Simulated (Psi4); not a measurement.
# A workflow on TlF (SMILES [F][Tl])

Wanted: a structure relaxation (B3LYP-D4/def2-SVP), then the harmonic vibrations of TlF. 

The results are computed with Psi4 1.11.

**Experimental background.**

Huber and Herzberg, Constants of Diatomic Molecules quotes, for the gas: bond length 2.08444 Å.

The runs below are set against these values where they give the same quantity.

### 1 The system as given

TlF: 2 atoms, total charge 0, spin state singlet. SMILES: `[F][Tl]`. Geometry: the measured bond length. The run starts from this shape.

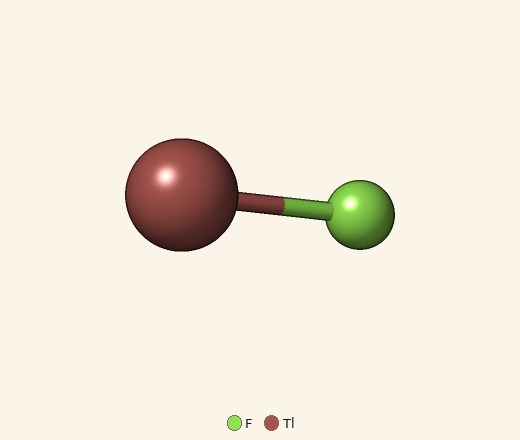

The structure, seen from a chosen angle (fluorine green, thallium brown).

### 2 A geometry optimisation at B3LYP-D4/def2-SVP (density fitting, core potential) (run 1)

The input, ftl.xyz:

```xyz
2
FTl
F      0.000000     0.000000     0.000000
Tl     0.000000     0.000000     2.084438
```

The input, run.py:

```python
import numpy as np
from ase.calculators.psi4 import Psi4
from ase.io import read
from ase.optimize import BFGS

atoms = read('ftl.xyz')
calc = Psi4(atoms=atoms, method='b3lyp-d4', basis='def2-SVP', memory='1600MB', num_threads=1, charge=0, multiplicity=1, label='ftl', reference='rks')
atoms.calc = calc

opt = BFGS(atoms)
done = opt.run(fmax=0.02, steps=60)
print('converged:', done)
for s, p in zip(atoms.symbols, atoms.positions):
    print(f'{s:2s} {p[0]:12.6f} {p[1]:12.6f} {p[2]:12.6f}')
```

On the command line:

```bash
python run.py
```

ftl.dat:

```text
[...]
    !!!  WARNING: ECP capability is in beta. Please check occupations closely.  !!!
[...]
  Running in c1 symmetry.
[...]
  Nuclear repulsion =   47.528198720177535
[...]
  Multiplicity = 1
[...]
  Nalpha       = 15
  Nbeta        = 15
[...]
    Number of basis functions: 40
[...]
   @DF-RKS iter   1:  -272.23782835186847   -1.16071e+00   1.49452e-02 ADIIS/DIIS
[...]
   @DF-RKS iter  11:  -272.38685487091823   -4.03588e-12   8.99169e-10 DIIS
[...]
    Orbital Energies [Eh]
    ---------------------
    Doubly Occupied:
       1A    -24.560618     2A     -5.009625     3A     -2.985076
       4A     -2.985076     5A     -2.975874     6A     -1.007616
       7A     -0.641539     8A     -0.641539     9A     -0.633703
      10A     -0.633703    11A     -0.630460    12A     -0.403320
      13A     -0.297072    14A     -0.297072    15A     -0.271933
[...]
  @DF-RKS Final Energy:  -272.38685487091823
   => Energetics <=
    Nuclear Repulsion Energy =             47.5281987201775351
    One-Electron Energy =                -537.1616246274622881
    Two-Electron Energy =                 237.9759271572089574
    DFT Exchange-Correlation Energy =     -20.7280628480646421
    Empirical Dispersion Energy =          -0.0012932727777866
    VV10 Nonlocal Energy =                  0.0000000000000000
    Total Energy =                       -272.3868548709182278
[...]
 Multipole Moments:
 ------------------------------------------------------------------------------------
     Multipole            Electronic (a.u.)      Nuclear  (a.u.)        Total (a.u.)
 ------------------------------------------------------------------------------------
 L = 1.  Multiply by 2.5417464519 to convert [e a0] to [Debye]
 Dipole X            :          0.0000000           -0.0000000           -0.0000000
 Dipole Y            :         -0.0000000            0.0000000           -0.0000000
 Dipole Z            :         27.0940244          -25.6699100            1.4241144
 Magnitude           :                                                    1.4241144
[...]
  -Total Gradient:
     Atom            X                  Y                   Z
    ------   -----------------  -----------------  -----------------
       1        0.000000000002     0.000000000000     0.000088174086
       2       -0.000000000001    -0.000000000000    -0.000223587078
[...]
```

The script printed:

```text
Step     Time          Energy          fmax
BFGS:    0 hh:mm:ss    -7412.020260        0.351009
BFGS:    1 hh:mm:ss    -7412.022904        0.177494
BFGS:    2 hh:mm:ss    -7412.023856        0.011497
converged: True
F     -0.000000     0.000000    -0.009789
Tl     0.000000    -0.000000     2.094530
```

Wall time 8.7 s (1 thread of Intel Xeon Platinum 8488C (Sapphire Rapids), shared host); peak memory 0.29 GiB.

The path in brief:

| step | energy from the first frame kept (eV) | largest force (eV/Å) |
| --- | --- | --- |
| 0 | 0.0000 | 0.3510 |
| 1 | -0.0026 | 0.1775 |
| 2 | -0.0036 | 0.0115 |

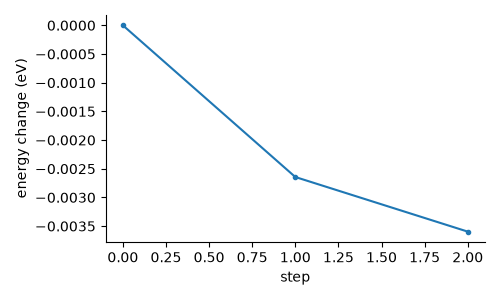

Energy along the run.

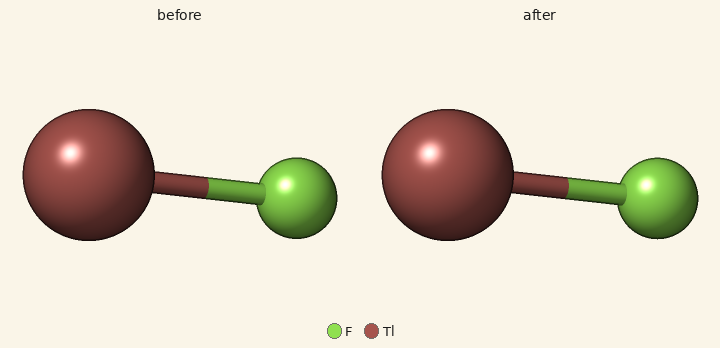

Before and after, at one scale.

After the run. Bond lengths: F1–Tl2 2.104 Å.

### 3 The harmonic vibrations at B3LYP-D4/def2-SVP (density fitting, core potential) (run 2)

The input, ftl.xyz:

```xyz
2
FTl
F      0.000000     0.000000    -0.018195
Tl     0.000000     0.000000     2.086124
```

The input, run_ase.py:

```python
import numpy as np
from ase.calculators.psi4 import Psi4
from ase.io import read
from ase.vibrations import Vibrations

a = read('ftl.xyz')
calc = Psi4(atoms=a, method='b3lyp-d4', basis='def2-SVP', memory='1600MB', num_threads=1, charge=0, multiplicity=1, label='calc', reference='rks')
a.calc = calc

vib = Vibrations(a, delta=0.005)
vib.run()
vib.summary()
```

On the command line:

```bash
python run_ase.py
```

calc.dat:

```text
[...]
    !!!  WARNING: ECP capability is in beta. Please check occupations closely.  !!!
[...]
  Running in c1 symmetry.
[...]
  Nuclear repulsion =   47.415536870729362
[...]
  Multiplicity = 1
[...]
  Nalpha       = 15
  Nbeta        = 15
[...]
    Number of basis functions: 40
[...]
   @DF-RKS iter   1:  -272.23763438573002   -1.16189e+00   1.49487e-02 ADIIS/DIIS
[...]
   @DF-RKS iter  11:  -272.38684981968782   -4.66116e-12   9.12786e-10 DIIS
[...]
    Orbital Energies [Eh]
    ---------------------
    Doubly Occupied:
       1A    -24.559905     2A     -5.009918     3A     -2.985358
       4A     -2.985358     5A     -2.976152     6A     -1.006445
       7A     -0.641799     8A     -0.641799     9A     -0.633913
      10A     -0.633913    11A     -0.630654    12A     -0.403037
      13A     -0.296193    14A     -0.296193    15A     -0.271840
[...]
  @DF-RKS Final Energy:  -272.38684981968782
   => Energetics <=
    Nuclear Repulsion Energy =             47.4155368707293619
    One-Electron Energy =                -536.9401977068420138
    Two-Electron Energy =                 237.8665381554127691
    DFT Exchange-Correlation Energy =     -20.7274342649830885
    Empirical Dispersion Energy =          -0.0012928740048527
    VV10 Nonlocal Energy =                  0.0000000000000000
    Total Energy =                       -272.3868498196878249
[...]
 Multipole Moments:
 ------------------------------------------------------------------------------------
     Multipole            Electronic (a.u.)      Nuclear  (a.u.)        Total (a.u.)
 ------------------------------------------------------------------------------------
 L = 1.  Multiply by 2.5417464519 to convert [e a0] to [Debye]
 Dipole X            :          0.0000000            0.0000000            0.0000000
 Dipole Y            :          0.0000000            0.0000000            0.0000000
 Dipole Z            :         27.1667642          -25.7309031            1.4358611
 Magnitude           :                                                    1.4358611
[...]
  -Total Gradient:
     Atom            X                  Y                   Z
    ------   -----------------  -----------------  -----------------
       1       -0.000000000008    -0.000000000001    -0.001474803940
       2        0.000000000008     0.000000000001     0.001342287487
[...]
```

The script printed:

```text
---------------------
  #    meV     cm^-1
---------------------
  0    0.8i      6.2i
  1    0.8i      6.2i
  2    0.0i      0.1i
  3    0.1       1.2
  4    0.1       1.2
  5   62.6     504.5
---------------------
Zero-point energy: 0.031 eV
```

Run time: 24 s. Hardware: 1 thread of Intel Xeon Platinum 8488C (Sapphire Rapids), shared host; peak memory 0.38 GiB.

### 4 What came out

| quantity | value |
| --- | --- |
| run 1, B3LYP-D4/def2-SVP: total energy at the end | -272.38685 Eh |
| run 1, B3LYP-D4/def2-SVP: dipole moment | 3.62 D |
| run 1, B3LYP-D4/def2-SVP: HOMO energy | -7.40 eV |
| run 1, B3LYP-D4/def2-SVP: LUMO energy | -1.70 eV |
| run 1, B3LYP-D4/def2-SVP: HOMO–LUMO gap | 5.70 eV |
| run 1, B3LYP-D4/def2-SVP: bond length | 2.104 Å |
| run 1, B3LYP-D4/def2-SVP: dispersion energy | -3.40 kJ/mol |

What this shows: The optimisation (run 1, B3LYP-D4/def2-SVP) took 2 steps and changed the energy by -0.004 eV. The measured bond length is 2.084 Å (Huber and Herzberg, Constants of Diatomic Molecules); the computed value is 0.020 Å (1.0 %) too high.
